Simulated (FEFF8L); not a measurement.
# EXAFS of EuRhGe₃ at the Eu L₃ edge

EuRhGe₃ (space group I4mm, No. 107); a = 4.410 Å and c = 10.070 Å. The EXAFS of the Eu atoms was computed with FEFF from the structure: scattering paths within 6.5 Å, amplitude factor 1. Left: the oscillations, weighted by k². Right: the size of their Fourier transform over k from 3 to 11 1/Å. Ticks at the foot mark the neighbours' distances.

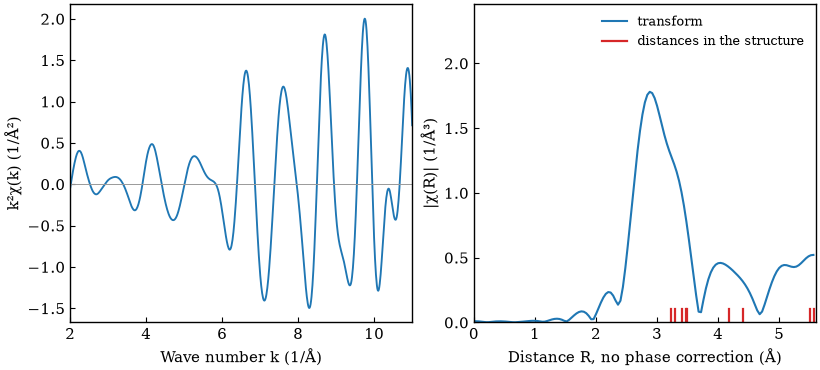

The nearest neighbours are eight Ge at 3.23 to 3.29 Å, four Ge at 3.41 Å, five Rh at 3.48 to 3.49 Å and one Ge at 4.18 Å. The transform's peaks needn't stand at these distances: no phase correction is made, shells interfere, scattering over several neighbours adds peaks of its own, and a heavy neighbour alone can give two peaks. The highest peak lies at 2.89 Å. The damping is that of 77 K in a Debye model with an assumed Debye temperature of 230 K. As all pairs share one Debye temperature, stiff bonds come out too soft and soft ones too stiff. The cell is a computed one, so distances may differ a little from measured ones.

Run time: 7.7 s on 1 thread of Arm Neoverse V2, shared host (FEFF8L, EXAFS paths, EuGe3Rh, core hole full).
